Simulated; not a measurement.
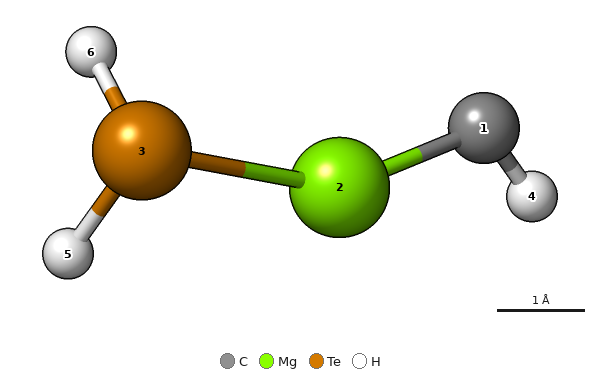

**Figure 1.** The structure as given in the input (ball-and-stick view, seen at a tilt; atoms are numbered from 1 in the order of the input). Sticks mark near contacts. Bond lengths as drawn: C–H 1.11 Å, C–Mg 2.11 Å, H–Te 1.66 Å and Mg–Te 2.90 Å.

## CH₃MgTe (charge +1): single-point calculation

System: CH₃MgTe, charge +1.
Method: RKS PBE-D4/def2-TZVPP.

The geometry comes from this level: PBE0-D4/def2-TZVP.

**Input**
```yaml
crystal:
  periodic: [false, false, false]
  atoms:
    - {symbol: C, position_ang: [-0.988747, 0.279368, -1.190528]}
    - {symbol: Mg, position_ang: [0.130060, -0.837561, 0.209656]}
    - {symbol: Te, position_ang: [2.492124, -1.298333, 1.825617]}
    - {symbol: H, position_ang: [-1.984274, -0.143337, -1.432435]}
    - {symbol: H, position_ang: [1.569035, -1.928808, 3.053106]}
    - {symbol: H, position_ang: [2.348604, 0.225646, 2.469304]}
basis:
  gaussian: {orbitals: def2-TZVPP}
total_charge: 1
hamiltonian: {xc: pbe, dispersion: d4}
```

Machine: 2 threads of Arm Neoverse V1, 23 GiB of memory available, shared host.

Launched with:
```bash
dft run in.yaml --threads 2 --pin off --events-out ev --progress --plain --max-ram 4352MiB
```

**The program's output**
```
Functional definition: PBE
  name "PBE"
  cite "Perdew, Burke & Ernzerhof, Phys. Rev. Lett. 77, 3865 (1996) doi:10.1103/PhysRevLett.77.3865"
  parent pbe
  parameter kappa = 0.804
  parameter beta = 0.06672455060314922
  exchange = pbe_x(kappa = kappa, mu = beta*pi^2/3)
  correlation = pbe_c(beta = beta)
1031 factors; their error is unknown
mean field evaluation 1: about -13737.4137 eV, gradient 1.2e2 eV
mean field evaluation 2: about -13512.9123 eV, gradient 1.4e2 eV
mean field evaluation 4: about -13754.8634 eV, gradient 9.4e1 eV
mean field evaluation 8: about -13754.8624 eV, gradient 9.4e1 eV
mean field evaluation 16: about -13807.3969 eV, gradient 5.9e-1 eV
mean field -13807.39707573 eV, -507.4124835430 hartree, gradient 7.8e-6 eV, S^2 0.000000; 1 other end points of the search recorded, 0 dependent functions left out
reference -13807.39712452 eV, -507.4124853361 hartree; 22, 22 occupied and 133, 133 virtual orbitals, 1031 factors
Total energy: -13807.47893479 eV, -507.4154918083 hartree
```

**Key numbers**

| quantity | value |
| --- | --- |
| outcome | converged |
| total energy | −13807.4789 eV |
| mean-field energy | −13807.3971 eV |
| dispersion energy | −0.0818 eV |
| SCF solution under orbital rotations | stable |
| wall time | 2.7 s (CPU time 5.1 s) |
| peak memory | 0.16 GiB |
